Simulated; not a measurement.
# Diphenyliodonium hydroxide (C₁₂H₁₁IO): a spread of methods and bases

How do the results and run time of diphenyliodonium hydroxide (C₁₂H₁₁IO) respond when the settings are drawn wide?

Method: the settings change from run to run; program: unnamed code, Gaussian basis.

6 further runs of the same task are left out: 5 that didn't finish, 1 set aside as unsound or not needed. Runs told in other sessions of the task aren't counted.

## Step 1: The molecule

An earlier PBE-D4/def2-SVP relaxation fixed the geometry. I takes a core potential in def2 sets; no spin-orbit term is included.

SMILES `[OH-].c1ccc([I+]c2ccccc2)cc1`, 25 atoms, charge 0, spin multiplicity 1.

Atoms are counted from 1 here; the program's logs count them from 0.

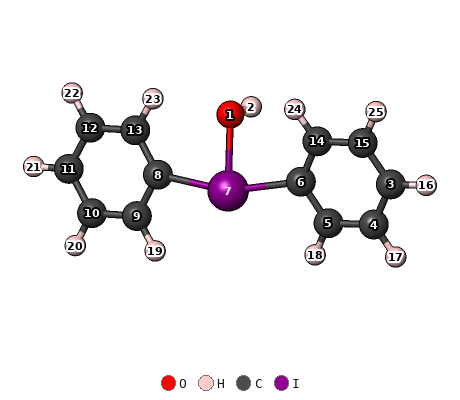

The structure; oxygen red, hydrogen pink, carbon dark grey, iodine purple; atoms are numbered from 1 in the order of the file.

As a file:

```
O    -0.8340   -0.9036    1.0773
H    -1.7247   -0.8107    0.6747
C    -1.5430    4.2395    2.1798
C    -0.9594    4.3310    0.9063
C    -0.4849    3.1708    0.2686
C    -0.6003    1.9345    0.9145
I     0.3656    0.2664   -0.2540
C     0.8483   -1.7800   -1.0615
C     1.6131   -1.7004   -2.2307
C     2.0457   -2.8836   -2.8556
C     1.7063   -4.1289   -2.3032
C     0.9379   -4.1911   -1.1293
C     0.5016   -3.0125   -0.4973
C    -1.1806    1.8262    2.1842
C    -1.6510    2.9916    2.8153
H    -1.9170    5.1464    2.6790
H    -0.8765    5.3066    0.4019
H    -0.0278    3.2439   -0.7349
H     1.8790   -0.7204   -2.6680
H     2.6461   -2.8289   -3.7772
H     2.0428   -5.0562   -2.7915
H     0.6744   -5.1687   -0.6953
H    -0.0993   -3.0321    0.4211
H    -1.2565    0.8390    2.6596
H    -2.1057    2.9212    3.8162
```

## Step 2: HSE06/def2-TZVP

Options: atoms shaken by 0.15 Å, the search for lower states set to off.

Input file in.yaml:

```yaml
crystal:
  periodic: [false, false, false]
  atoms:
    - {symbol: O, position_ang: [-0.824480, -0.773242, 1.102935]}
    - {symbol: H, position_ang: [-1.921289, -0.830464, 0.599696]}
    - {symbol: C, position_ang: [-1.614801, 4.333061, 2.259352]}
    - {symbol: C, position_ang: [-1.079344, 4.450166, 0.825385]}
    - {symbol: C, position_ang: [-0.473949, 3.406633, 0.152675]}
    - {symbol: C, position_ang: [-0.562382, 2.039535, 1.009410]}
    - {symbol: I, position_ang: [0.301483, 0.288217, -0.209281]}
    - {symbol: C, position_ang: [0.801593, -2.027075, -0.993135]}
    - {symbol: C, position_ang: [1.732358, -1.555724, -2.197421]}
    - {symbol: C, position_ang: [2.163071, -2.871122, -2.664985]}
    - {symbol: C, position_ang: [1.736801, -4.216199, -2.425255]}
    - {symbol: C, position_ang: [0.806774, -4.486119, -0.964766]}
    - {symbol: C, position_ang: [0.531696, -2.882987, -0.405048]}
    - {symbol: C, position_ang: [-1.235277, 1.772345, 2.080343]}
    - {symbol: C, position_ang: [-1.509570, 3.071335, 2.602670]}
    - {symbol: H, position_ang: [-1.824033, 5.144463, 2.589172]}
    - {symbol: H, position_ang: [-1.049444, 5.323036, 0.613565]}
    - {symbol: H, position_ang: [-0.102120, 3.103291, -0.787808]}
    - {symbol: H, position_ang: [1.929140, -0.643936, -2.522633]}
    - {symbol: H, position_ang: [3.102778, -2.941679, -3.503665]}
    - {symbol: H, position_ang: [2.035635, -5.046283, -2.668051]}
    - {symbol: H, position_ang: [0.714720, -5.163010, -0.707949]}
    - {symbol: H, position_ang: [-0.073877, -3.165828, 0.650141]}
    - {symbol: H, position_ang: [-1.491024, 0.830657, 2.738690]}
    - {symbol: H, position_ang: [-2.099785, 2.759336, 3.891492]}
basis:
  gaussian: {orbitals: def2-TZVP}
hamiltonian: {xc: {name: HSE06}}
scf: {lower_state_search: off}
```

Command:

```console
> dft run in.yaml --threads 4 --pin off --events-out ev --progress --plain --max-ram 6963MiB
```

Output:

```text
Functional definition: HSE06
  name "HSE06"
  cite "Heyd, Scuseria & Ernzerhof, J. Chem. Phys. 118, 8207 (2003) doi:10.1063/1.1564060"
  cite "Krukau, Vydrov, Izmaylov & Scuseria, J. Chem. Phys. 125, 224106 (2006) doi:10.1063/1.2404663"
  cite "Heyd & Scuseria, J. Chem. Phys. 120, 7274 (2004) doi:10.1063/1.1668634"
  cite "Ernzerhof & Perdew, J. Chem. Phys. 109, 3313 (1998) doi:10.1063/1.476928"
  cite "Perdew, Burke & Ernzerhof, Phys. Rev. Lett. 77, 3865 (1996) doi:10.1103/PhysRevLett.77.3865"
  parent pbe
  parameter a = 0.25
  parameter omega = 0.11/bohr
  # The whole range is PBE's own exchange, as in plane waves. The composition of these papers is wPBEh.
  exchange = pbe_x - a*pbe_x_sr(omega) + a*exact_x_sr(omega)
  correlation = pbe_c
these checks for a lower state are left out or cut short: stability, starts, cluster_reference, orbital_swaps, neighbouring_geometries, increment
3213 factors; their error is unknown
199 factors; integrals over basis functions are off by at most 2.7e-7 eV
mean field evaluation 1: about -22647.1367 eV, gradient 1.5e2 eV
mean field evaluation 2: about -20945.6924 eV, gradient 6.1e2 eV
mean field evaluation 4: about -22674.1957 eV, gradient 1.2e2 eV
mean field evaluation 8: about -22732.3514 eV, gradient 7.3e0 eV
mean field evaluation 16: about -22732.7306 eV, gradient 2.4e-1 eV
mean field -22732.73072928 eV, -835.4124455027 hartree, gradient 1.9e-6 eV, S^2 0.000000; 0 other end points of the search recorded, 0 dependent functions left out
reference -22732.73079657 eV, -835.4124479755 hartree; 58, 58 occupied and 461, 461 virtual orbitals, 3213 factors
Total energy: -22732.73079657 eV, -835.4124479755 hartree
Checks for a lower state left out: stability, starts, cluster_reference, orbital_swaps, neighbouring_geometries, increment
```

Wall time 23 s (4 threads of Arm Neoverse V2, shared host); peak memory 2 GiB.

## Step 3: HF/def2-mTZVPP

Set apart from the defaults: charge +1, multiplicity 2.

Input file in.yaml:

```yaml
crystal:
  periodic: [false, false, false]
  atoms:
    - {symbol: O, position_ang: [-0.834020, -0.903574, 1.077341]}
    - {symbol: H, position_ang: [-1.724701, -0.810653, 0.674706]}
    - {symbol: C, position_ang: [-1.542968, 4.239526, 2.179808]}
    - {symbol: C, position_ang: [-0.959385, 4.331032, 0.906262]}
    - {symbol: C, position_ang: [-0.484924, 3.170779, 0.268607]}
    - {symbol: C, position_ang: [-0.600290, 1.934489, 0.914524]}
    - {symbol: I, position_ang: [0.365578, 0.266400, -0.254001]}
    - {symbol: C, position_ang: [0.848348, -1.779971, -1.061541]}
    - {symbol: C, position_ang: [1.613092, -1.700437, -2.230656]}
    - {symbol: C, position_ang: [2.045716, -2.883554, -2.855593]}
    - {symbol: C, position_ang: [1.706298, -4.128922, -2.303232]}
    - {symbol: C, position_ang: [0.937900, -4.191060, -1.129296]}
    - {symbol: C, position_ang: [0.501627, -3.012494, -0.497309]}
    - {symbol: C, position_ang: [-1.180609, 1.826174, 2.184205]}
    - {symbol: C, position_ang: [-1.651048, 2.991581, 2.815334]}
    - {symbol: H, position_ang: [-1.917011, 5.146403, 2.679004]}
    - {symbol: H, position_ang: [-0.876545, 5.306579, 0.401883]}
    - {symbol: H, position_ang: [-0.027762, 3.243869, -0.734893]}
    - {symbol: H, position_ang: [1.878983, -0.720446, -2.668026]}
    - {symbol: H, position_ang: [2.646141, -2.828915, -3.777208]}
    - {symbol: H, position_ang: [2.042774, -5.056229, -2.791528]}
    - {symbol: H, position_ang: [0.674351, -5.168667, -0.695349]}
    - {symbol: H, position_ang: [-0.099336, -3.032052, 0.421111]}
    - {symbol: H, position_ang: [-1.256521, 0.838997, 2.659611]}
    - {symbol: H, position_ang: [-2.105678, 2.921166, 3.816226]}
basis:
  gaussian: {orbitals: def2-mTZVPP}
total_charge: 1
magnetization: {spin_polarized: true, initial_magnetization: 1}
hamiltonian: {xc: {name: HF}}
output: {forces: true}
```

Launched as before.

Output:

```text
Functional definition: HF
  name "HF"
  cite "Fock, Z. Phys. 61, 126 (1930) doi:10.1007/BF01340294"
  parent pbe
  exchange = exact_x
  correlation = 0
3186 factors; integrals over basis functions are off by at most 1.0e-3 eV
mean field evaluation 1: about -22625.0823 eV, gradient 4.9e1 eV
mean field evaluation 2: about -22625.6601 eV, gradient 4.9e1 eV
mean field evaluation 4: about -22638.1523 eV, gradient 7.6e0 eV
mean field evaluation 8: about -22638.6998 eV, gradient 9.4e-1 eV
mean field evaluation 16: about -22639.2459 eV, gradient 3.2e-2 eV
mean field evaluation 32: about -22637.9096 eV, gradient 1.2e0 eV
mean field evaluation 64: about -22639.0498 eV, gradient 1.1e-2 eV
mean field evaluation 96: about -22638.1749 eV, gradient 6.2e-1 eV
mean field evaluation 128: about -22637.7270 eV, gradient 2.5e0 eV
mean field evaluation 160: about -22638.0554 eV, gradient 6.1e-1 eV
mean field evaluation 192: about -22638.0045 eV, gradient 6.8e-1 eV
mean field evaluation 224: about -22637.3005 eV, gradient 7.6e0 eV
mean field evaluation 256: about -22630.1300 eV, gradient 3.7e1 eV
mean field evaluation 288: about -22626.1056 eV, gradient 2.9e1 eV
mean field -22639.24586619 eV, -831.9769401506 hartree, gradient 1.7e-5 eV, S^2 2.304367; 3 other end points of the search recorded, 0 dependent functions left out
the calculation of the forces begins
reference -22639.24586619 eV, -831.9769401506 hartree; 58, 57 occupied and 285, 286 virtual orbitals, 3186 factors
Total energy: -22639.24586619 eV, -831.9769401506 hartree
Atom 0 at    -0.834020    -0.903574     1.077341 Å, force    -1.364796     0.361602    -0.919039 eV/Å
Atom 1 at    -1.724701    -0.810653     0.674706 Å, force     1.114494    -0.311111     0.747743 eV/Å
Atom 2 at    -1.542968     4.239526     2.179808 Å, force    -0.139269     0.358089     0.181986 eV/Å
Atom 3 at    -0.959385     4.331032     0.906262 Å, force    -0.032557     0.281533    -0.092913 eV/Å
Atom 4 at    -0.484924     3.170779     0.268607 Å, force     0.537850    -0.112428    -1.162228 eV/Å
Atom 5 at    -0.600290     1.934489     0.914524 Å, force    -0.894136     2.018867     1.191241 eV/Å
Atom 6 at     0.365578     0.266400    -0.254001 Å, force     0.236427     0.003346     0.118789 eV/Å
Atom 7 at     0.848348    -1.779971    -1.061541 Å, force     0.724369    -2.142863    -1.071210 eV/Å
Atom 8 at     1.613092    -1.700437    -2.230656 Å, force     0.207833     1.184232    -0.374687 eV/Å
Atom 9 at     2.045716    -2.883554    -2.855593 Å, force     0.147862    -0.046384    -0.250817 eV/Å
Atom 10 at     1.706298    -4.128922    -2.303232 Å, force     0.136296    -0.346563    -0.198423 eV/Å
Atom 11 at     0.937900    -4.191060    -1.129296 Å, force    -0.065729    -0.390770     0.112517 eV/Å
Atom 12 at     0.501627    -3.012494    -0.497309 Å, force    -0.648923     0.528910     1.015436 eV/Å
Atom 13 at    -1.180609     1.826174     2.184205 Å, force     0.183919    -1.275326     0.125151 eV/Å
Atom 14 at    -1.651048     2.991581     2.815334 Å, force    -0.189618     0.032892     0.357565 eV/Å
Atom 15 at    -1.917011     5.146403     2.679004 Å, force     0.348108    -0.841803    -0.449400 eV/Å
Atom 16 at    -0.876545     5.306579     0.401883 Å, force    -0.033970    -0.960953     0.416884 eV/Å
Atom 17 at    -0.027762     3.243869    -0.734893 Å, force    -0.465340     0.032455     0.962537 eV/Å
Atom 18 at     1.878983    -0.720446    -2.668026 Å, force    -0.204527    -0.995713     0.336281 eV/Å
Atom 19 at     2.646141    -2.828915    -3.777208 Å, force    -0.568045     0.028861     0.878616 eV/Å
Atom 20 at     2.042774    -5.056229    -2.791528 Å, force    -0.313524     0.849822     0.459936 eV/Å
Atom 21 at     0.674351    -5.168667    -0.695349 Å, force     0.206958     0.963871    -0.353883 eV/Å
Atom 22 at    -0.099336    -3.032052     0.421111 Å, force     0.622080    -0.269445    -0.870049 eV/Å
Atom 23 at    -1.256521     0.838997     2.659611 Å, force     0.017339     1.063392    -0.211056 eV/Å
Atom 24 at    -2.105678     2.921166     3.816226 Å, force     0.436899    -0.014511    -0.950977 eV/Å
Dipole moment:    -0.244377     0.053512    -0.121981 e Å
```

Wall time 3.3 min (4 threads of Arm Neoverse V2, shared host); peak memory 2.2 GiB.

Largest force 2.509 eV/Å, ⟨S²⟩ 2.304. The spin excess of 1.55 shows a contaminated determinant.

## Step 4: SVWN5/def2-mTZVPP

This run has multiplicity 3, atoms shaken by 0.08 Å, relativity set to none, the search for lower states set to full.

Input file in.yaml:

```yaml
crystal:
  periodic: [false, false, false]
  atoms:
    - {symbol: O, position_ang: [-0.825135, -0.918829, 1.029041]}
    - {symbol: H, position_ang: [-1.761124, -0.784596, 0.727833]}
    - {symbol: C, position_ang: [-1.603762, 4.266346, 2.064830]}
    - {symbol: C, position_ang: [-0.868855, 4.391964, 0.984199]}
    - {symbol: C, position_ang: [-0.487881, 3.122859, 0.163286]}
    - {symbol: C, position_ang: [-0.588336, 1.951182, 0.826932]}
    - {symbol: I, position_ang: [0.377830, 0.240810, -0.158080]}
    - {symbol: C, position_ang: [0.953573, -1.592382, -1.045337]}
    - {symbol: C, position_ang: [1.549406, -1.830903, -2.096119]}
    - {symbol: C, position_ang: [2.168951, -2.918919, -2.855913]}
    - {symbol: C, position_ang: [1.661903, -4.143707, -2.318883]}
    - {symbol: C, position_ang: [0.905556, -4.140388, -1.088384]}
    - {symbol: C, position_ang: [0.480960, -2.952938, -0.465661]}
    - {symbol: C, position_ang: [-1.036877, 1.750539, 2.305931]}
    - {symbol: C, position_ang: [-1.543373, 3.027931, 2.780927]}
    - {symbol: H, position_ang: [-1.855059, 5.164531, 2.666110]}
    - {symbol: H, position_ang: [-1.102217, 5.210263, 0.480451]}
    - {symbol: H, position_ang: [-0.155709, 3.144701, -0.747979]}
    - {symbol: H, position_ang: [1.839065, -0.830762, -2.643583]}
    - {symbol: H, position_ang: [2.605608, -2.722566, -3.678738]}
    - {symbol: H, position_ang: [2.066540, -5.022748, -2.748070]}
    - {symbol: H, position_ang: [0.579068, -5.346150, -0.470075]}
    - {symbol: H, position_ang: [-0.231318, -3.195055, 0.356884]}
    - {symbol: H, position_ang: [-1.421996, 0.808509, 2.701133]}
    - {symbol: H, position_ang: [-2.147045, 2.841681, 3.688969]}
basis:
  gaussian: {orbitals: def2-mTZVPP}
magnetization: {spin_polarized: true, initial_magnetization: 2}
hamiltonian: {xc: {name: SVWN5}, pseudopotentials: {relativity: none}}
scf: {lower_state_search: full}
output: {forces: true}
```

Launched as before.

Output:

```text
Functional definition: SVWN5
  name "SVWN5"
  cite "Dirac, Proc. Camb. Phil. Soc. 26, 376 (1930) doi:10.1017/S0305004100016108"
  cite "Slater, Phys. Rev. 81, 385 (1951) doi:10.1103/PhysRev.81.385"
  cite "Vosko, Wilk & Nusair, Can. J. Phys. 58, 1200 (1980) doi:10.1139/p80-159"
  exchange = slater_x
  correlation = vwn5_c
3310 factors; their error is unknown
mean field evaluation 1: about -22551.9143 eV, gradient 1.1e2 eV
mean field evaluation 2: about -21584.5343 eV, gradient 3.8e2 eV
mean field evaluation 4: about -22287.7931 eV, gradient 1.8e2 eV
mean field evaluation 8: about -22616.0532 eV, gradient 1.3e1 eV
mean field evaluation 16: about -22620.2487 eV, gradient 1.9e-5 eV
mean field evaluation 32: about -22614.8539 eV, gradient 2.3e1 eV
mean field evaluation 64: about -22617.5707 eV, gradient 3.4e0 eV
mean field evaluation 96: about -22548.1942 eV, gradient 1.0e2 eV
mean field evaluation 128: about -22589.4781 eV, gradient 5.3e1 eV
mean field evaluation 160: about -22620.2746 eV, gradient 2.7e0 eV
mean field evaluation 192: about -22618.7804 eV, gradient 1.0e1 eV
mean field evaluation 224: about -22620.2487 eV, gradient 5.3e-4 eV
mean field evaluation 256: about -22620.3139 eV, gradient 3.1e-1 eV
mean field evaluation 288: about -20520.6217 eV, gradient 4.4e2 eV
mean field -22620.24871011 eV, -831.2788075414 hartree, gradient 3.2e-5 eV, S^2 2.004219; 13 other end points of the search recorded, 0 dependent functions left out
the calculation of the forces begins
reference -22620.24876569 eV, -831.2788095839 hartree; 59, 57 occupied and 284, 286 virtual orbitals, 3310 factors
Total energy: -22620.24876569 eV, -831.2788095839 hartree
Atom 0 at    -0.825135    -0.918829     1.029041 Å, force    -2.538726    -1.708386     2.063482 eV/Å
Atom 1 at    -1.761124    -0.784596     0.727833 Å, force     0.433482    -0.110756     0.060952 eV/Å
Atom 2 at    -1.603762     4.266346     2.064830 Å, force     1.013087    -1.604759     4.579182 eV/Å
Atom 3 at    -0.868855     4.391964     0.984199 Å, force     0.843114    -6.005282    -3.223512 eV/Å
Atom 4 at    -0.487881     3.122859     0.163286 Å, force    -2.597965     2.437275     8.284799 eV/Å
Atom 5 at    -0.588336     1.951182     0.826932 Å, force    -0.825209     0.264485     3.841276 eV/Å
Atom 6 at     0.377830     0.240810    -0.158080 Å, force     1.544633     1.060478    -0.997949 eV/Å
Atom 7 at     0.953573    -1.592382    -1.045337 Å, force    -4.813774    -5.392311     6.807022 eV/Å
Atom 8 at     1.549406    -1.830903    -2.096119 Å, force     7.154984     2.531430   -10.372294 eV/Å
Atom 9 at     2.168951    -2.918919    -2.855913 Å, force    -7.353508    -2.212298     9.514772 eV/Å
Atom 10 at     1.661903    -4.143707    -2.318883 Å, force     1.196154     2.220625     0.851272 eV/Å
Atom 11 at     0.905556    -4.140388    -1.088384 Å, force    -0.355690    -1.818660     0.442486 eV/Å
Atom 12 at     0.480960    -2.952938    -0.465661 Å, force     0.276676     0.179526    -0.358454 eV/Å
Atom 13 at    -1.036877     1.750539     2.305931 Å, force    -0.730807     4.574529    -4.195723 eV/Å
Atom 14 at    -1.543373     3.027931     2.780927 Å, force    -0.540643    -2.948287    -0.285547 eV/Å
Atom 15 at    -1.855059     5.164531     2.666110 Å, force    -0.535074    -0.302384    -0.485718 eV/Å
Atom 16 at    -1.102217     5.210263     0.480451 Å, force     0.127230     4.337485    -2.845179 eV/Å
Atom 17 at    -0.155709     3.144701    -0.747979 Å, force     1.976750     0.598566    -5.602820 eV/Å
Atom 18 at     1.839065    -0.830762    -2.643583 Å, force    -0.241408    -1.165020     0.495951 eV/Å
Atom 19 at     2.605608    -2.722566    -3.678738 Å, force     3.468709     1.077575    -6.096884 eV/Å
Atom 20 at     2.066540    -5.022748    -2.748070 Å, force     0.037281    -1.506177    -0.416993 eV/Å
Atom 21 at     0.579068    -5.346150    -0.470075 Å, force     0.948849     3.881705    -2.138282 eV/Å
Atom 22 at    -0.231318    -3.195055     0.356884 Å, force     0.568715     1.166770    -0.067457 eV/Å
Atom 23 at    -1.421996     0.808509     2.701133 Å, force     0.725396    -0.214733     0.080366 eV/Å
Atom 24 at    -2.147045     2.841681     3.688969 Å, force     0.217745     0.658603     0.065252 eV/Å
Dipole moment:    -0.254818     0.300953    -0.186042 e Å
```

Run time: 66 s. Hardware: 4 threads of Arm Neoverse V2, shared host; peak memory 2.1 GiB.

Largest force 12.852 eV/Å, dipole 2.09 D, ⟨S²⟩ 2.004.

## Step 5: All runs side by side

```
            level  charge  multiplicity  geometry  functions  energy (eV)     time
  HSE06/def2-TZVP       0             1    shaken        519   -22732.731     23 s
   HF/def2-mTZVPP       1             2   relaxed        343   -22639.246  3.3 min
SVWN5/def2-mTZVPP       0             3    shaken        343   -22620.249     66 s
```

## Step 6: Summary of results

| quantity | value |
| --- | --- |
| runs | 3 |
| quickest | HSE06/def2-TZVP, 23 s |
| slowest | HF/def2-mTZVPP, 3.3 min |

In words: The runs differ in state or geometry as well as level, so their energies can't be set against each other. Run time spans a factor of 9, from HSE06/def2-TZVP to HF/def2-mTZVPP. The jobs differ in tasks and options as well as level.
